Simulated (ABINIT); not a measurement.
# Run report: Si, single-point calculation

- system: Si (I4/mmm, 1 atom in the cell)
- method: Kohn-Sham DFT of a periodic cell, LDA, HGH LDA, no spin polarisation (ABINIT 10.8.3)

The structure derives from a Materials Project entry.

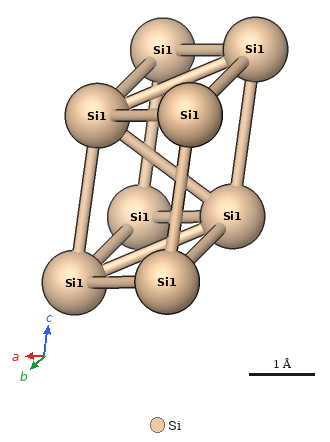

Figure 1. The input geometry (ball-and-stick view of the cell of the calculation, seen at an oblique angle; atoms are numbered from 1 in the order of the input). Near neighbours in the crystal (not all of them lie inside the picture): Si has 10 Si at 2.64 to 2.65 Å.

Summary:

- outcome: converged
- space group (tolerance 0.01 Å): I4/mmm (139)
- electrons treated: 4
- free energy: −107.5486 eV
- Fermi energy: 12.368 eV
- gap on the k-point mesh: none (metallic)
- pressure: −1.31 GPa
- largest force (length of the vector): under 0.001 eV/Å
- hardware: 1 thread of Intel Xeon @ 2.50GHz (Skylake/Cascade Lake), 189 GiB of memory available, shared host
- wall time: 7.2 s
- peak memory: 0.06 GiB

Input:
```
# Pseudopotentials
pp_dirpath "./"
pseudos "Si.hgh"

# Structure
acell 3*1.0 Angstrom
rprim
    -1.6269149300     1.6269149300     1.3203298500
     1.6269149300    -1.6269149300     1.3203298500
     1.6269149300     1.6269149300    -1.3203298500
ntypat 1
znucl 14
natom 1
typat 1
xred
     0.0000000000     0.0000000000     0.0000000000

# Plane-wave basis
ecut 14.0

# k points
kptopt 1
ngkpt 10 10 10
nshiftk 1
shiftk 0.0 0.0 0.0

# Exchange and correlation
ixc 7

# Bands and occupations
nband 6
occopt 3
tsmear 0.05 eV

# SCF cycle
nstep 100
tolvrs 1.0e-10

# Output
iomode 3
prtwf 0
prtden 0
prteig 0
prtebands 0
enunit 1
```

Launch command:
```bash
abinit run.abi > log 2>&1
```

What the program printed:
```
.Version 10.8.3 of ABINIT
 Symmetries : space group I4/m m m (#139); Bravais tI (body-center tetrag.)
================================================================================
 Values of the parameters that define the memory need of the present run
     intxc =       0    ionmov =       0      iscf =       7    lmnmax =       3
     lnmax =       3     mgfft =      18  mpssoang =       2    mqgrid =    3001
     natom =       1  nloc_mem =       1    nspden =       1   nspinor =       1
    nsppol =       1      nsym =      16    n1xccc =       0    ntypat =       1
    occopt =       3   xclevel =       1
       mpw =         241          nfft =        5832          nkpt =         102
================================================================================
================================================================================

--------------------------------------------------------------------------------
------------- Echo of variables that govern the present computation ------------
--------------------------------------------------------------------------------
 -outvars: echo values of preprocessed input variables --------
            acell      1.8897261259E+00  1.8897261259E+00  1.8897261259E+00 Bohr
              amu      2.80855000E+01
             ecut      1.40000000E+01 Hartree
           enunit           1
                       outvar_i_n : Printing only first  50 k-points.
              ixc           7
                       outvar_i_n : Printing only first  50 k-points.
         kptrlatt       10    0    0      0   10    0      0    0   10
          kptrlen      4.99012362E+01
            natom           1
            nband           6
            ngfft          18      18      18
             nkpt         102
            nstep         100
             nsym          16
           ntypat           1
                       prtocc : prtvol=0, do not print more k-points.
           occopt           3
           prtden           0
        prtebands           0
           prteig           0
            prtwf           0
            rprim     -1.6269149300E+00  1.6269149300E+00  1.3203298500E+00
                       1.6269149300E+00 -1.6269149300E+00  1.3203298500E+00
                       1.6269149300E+00  1.6269149300E+00 -1.3203298500E+00
          spgroup         139
           tolvrs      1.00000000E-10
           tsmear      1.83746611E-03 Hartree
            typat      1
                       outvars : Printing only first  50 k-points.
            znucl       14.00000

================================================================================

 chkinp: Checking input parameters for consistency.

================================================================================
== DATASET  1 ==================================================================

--- !DatasetInfo
iteration_state: {dtset: 1, }
dimensions: {natom: 1, nkpt: 102, mband: 6, nsppol: 1, nspinor: 1, nspden: 1, mpw: 241, }
cutoff_energies: {ecut:  14.0, pawecutdg:  -1.0, }
electrons: {nelect:   4.00000000E+00, charge:   0.00000000E+00, occopt:   3.00000000E+00, tsmear:   1.83746611E-03, }
meta: {optdriver: 0, ionmov: 0, optcell: 0, iscf: 7, paral_kgb: 0, }
...

 Exchange-correlation functional for the present dataset will be:
  LDA: Perdew-Wang 92 LSD fit to Ceperley-Alder data - ixc=7
  J.P.Perdew and Y.Wang, PRB 45, 13244 (1992)

 Real(R)+Recip(G) space primitive vectors, cartesian coordinates (Bohr,Bohr^-1):
 R(1)= -3.0744236  3.0744236  2.4950618  G(1)=  0.0000000  0.1626321  0.2003958
 R(2)=  3.0744236 -3.0744236  2.4950618  G(2)=  0.1626321  0.0000000  0.2003958
 R(3)=  3.0744236  3.0744236 -2.4950618  G(3)=  0.1626321  0.1626321  0.0000000
 Unit cell volume ucvol=  9.4334103E+01 bohr^3
 Angles (23,13,12)=  1.04343234E+02  1.04343234E+02  1.20300802E+02 degrees

 getcut: wavevector=  0.0000  0.0000  0.0000  ngfft=  18  18  18
         ecut(hartree)=     14.000   => boxcut(ratio)=   2.13554

--- Pseudopotential description ------------------------------------------------
- pspini: atom type   1  psp file is ./Si.hgh
    3    1    1    0      2001   0.00000      pspcod,pspxc,lmax,lloc,mmax,r2well

 pspatm : COMMENT -
  the projectors are not normalized,
  so that the KB energies are not consistent with
  definition in PRB44, 8503 (1991).
  However, this does not influence the results obtained hereafter.

  -1.99061019E+01                                ecore*ucvol(ha*bohr**3)
--------------------------------------------------------------------------------

================================================================================

--- !BeginCycle
iteration_state: {dtset: 1, }
solver: {iscf: 7, nstep: 100, nline: 4, wfoptalg: 0, }
tolerances: {tolvrs: 1.00E-10, }
...

     iter   Etot(hartree)      deltaE(h)  residm     vres2
 ETOT  1  -3.9506616777637    -3.951E+00 4.646E-02 1.437E+00
 ETOT  2  -3.9523360863848    -1.674E-03 3.453E-04 1.516E-02
 ETOT  3  -3.9523393866188    -3.300E-06 2.338E-04 5.608E-05
 ETOT  4  -3.9523393991197    -1.250E-08 6.636E-04 2.490E-07
 ETOT  5  -3.9523393992197    -9.996E-11 2.411E-04 2.920E-10
 ETOT  6  -3.9523393992197    -8.527E-14 1.635E-04 3.825E-12

 At SCF step    6       vres2   =  3.82E-12 < tolvrs=  1.00E-10 =>converged.

 Cartesian components of stress tensor (hartree/bohr^3)
  sigma(1 1)=  2.08794069E-05  sigma(3 2)=  0.00000000E+00
  sigma(2 2)=  2.08794069E-05  sigma(3 1)=  0.00000000E+00
  sigma(3 3)=  9.17641711E-05  sigma(2 1)=  0.00000000E+00

--- !ResultsGS
iteration_state: {dtset: 1, }
comment   : Summary of ground state results
lattice_vectors:
- [ -3.0744236,   3.0744236,   2.4950618, ]
- [  3.0744236,  -3.0744236,   2.4950618, ]
- [  3.0744236,   3.0744236,  -2.4950618, ]
lattice_lengths: [   5.01293,    5.01293,    5.01293, ]
lattice_angles: [104.343, 104.343, 120.301, ] # degrees, (23, 13, 12)
lattice_volume:   9.4334103E+01
convergence: {deltae: -8.527E-14, res2:  3.825E-12, residm:  1.635E-04, diffor: null, }
etotal    :  -3.95233940E+00
entropy   :   0.00000000E+00
fermie    :   4.54509255E-01
cartesian_stress_tensor: # hartree/bohr^3
- [  2.08794069E-05,   0.00000000E+00,   0.00000000E+00, ]
- [  0.00000000E+00,   2.08794069E-05,   0.00000000E+00, ]
- [  0.00000000E+00,   0.00000000E+00,   9.17641711E-05, ]
pressure_GPa:  -1.3095E+00
xred      :
- [  0.0000E+00,   0.0000E+00,   0.0000E+00, Si]
cartesian_forces: # hartree/bohr
- [ -0.00000000E+00,  -0.00000000E+00,  -0.00000000E+00, ]
force_length_stats: {min:   0.00000000E+00, max:   0.00000000E+00, mean:   0.00000000E+00, }
...

 Integrated electronic density in atomic spheres:
 ------------------------------------------------
 Atom  Sphere_radius  Integrated_density
    1        2.00000          1.72150520
================================================================================

 ----iterations are completed or convergence reached----

 Mean square residual over all n,k,spin=   59.421E-08; max=  16.347E-05
 reduced coordinates (array xred) for    1 atoms
       0.000000000000      0.000000000000      0.000000000000
 rms dE/dt=  0.0000E+00; max dE/dt=  0.0000E+00; dE/dt below (all hartree)
    1       0.000000000000      0.000000000000      0.000000000000

 cartesian coordinates (angstrom) at end:
    1      0.00000000000000     0.00000000000000     0.00000000000000

 cartesian forces (hartree/bohr) at end:
    1     -0.00000000000000    -0.00000000000000    -0.00000000000000
 frms,max,avg= 0.0000000E+00 0.0000000E+00   0.000E+00  0.000E+00  0.000E+00 h/b

 cartesian forces (eV/Angstrom) at end:
    1     -0.00000000000000    -0.00000000000000    -0.00000000000000
 frms,max,avg= 0.0000000E+00 0.0000000E+00   0.000E+00  0.000E+00  0.000E+00 e/A
 length scales=  1.889726125908  1.889726125908  1.889726125908 bohr
              =  1.000000000000  1.000000000000  1.000000000000 angstroms
 Fermi (or HOMO) energy (eV) =  12.36783   Average Vxc (eV)= -10.72112
 Eigenvalues (   eV  ) for nkpt= 102  k points:
 kpt#   1, nband=  6, wtk=  0.00100, kpt=  0.0000  0.0000  0.0000 (reduced coord)
  -2.31850   22.03673   22.34388   22.34388   25.43461   25.87801
 prteigrs : prtvol=0 or 1, do not print more k-points.

--- !EnergyTerms
iteration_state     : {dtset: 1, }
comment             : Components of total free energy in Hartree
kinetic             :  1.63447824012625E+00
hartree             :  1.92161546761261E-02
xc                  : -1.23648747106229E+00
Ewald energy        : -5.06666338553794E+00
psp_core            : -2.11017025728066E-01
local_psp           :  1.24457460363126E-01
non_local_psp       :  7.83819068488199E-01
internal            : -3.95219695867460E+00
'-kT*entropy'       : -1.42440545145314E-04
total_energy        : -3.95233939921974E+00
total_energy_eV     : -1.07548633967377E+02
band_energy         :  9.68094618974582E-01
...

 Cartesian components of stress tensor (hartree/bohr^3)
  sigma(1 1)=  2.08794069E-05  sigma(3 2)=  0.00000000E+00
  sigma(2 2)=  2.08794069E-05  sigma(3 1)=  0.00000000E+00
  sigma(3 3)=  9.17641711E-05  sigma(2 1)=  0.00000000E+00

-Cartesian components of stress tensor (GPa)         [Pressure= -1.3095E+00 GPa]
- sigma(1 1)=  6.14293360E-01  sigma(3 2)=  0.00000000E+00
- sigma(2 2)=  6.14293360E-01  sigma(3 1)=  0.00000000E+00
- sigma(3 3)=  2.69979512E+00  sigma(2 1)=  0.00000000E+00

== END DATASET(S) ==============================================================
================================================================================

 -outvars: echo values of variables after computation  --------
            acell      1.8897261259E+00  1.8897261259E+00  1.8897261259E+00 Bohr
           etotal     -3.9523393992E+00
            fcart     -0.0000000000E+00 -0.0000000000E+00 -0.0000000000E+00
            rprim     -1.6269149300E+00  1.6269149300E+00  1.3203298500E+00
                       1.6269149300E+00 -1.6269149300E+00  1.3203298500E+00
                       1.6269149300E+00  1.6269149300E+00 -1.3203298500E+00
           strten      2.0879406923E-05  2.0879406923E-05  9.1764171131E-05
                       0.0000000000E+00  0.0000000000E+00  0.0000000000E+00
 Calculation completed.
```
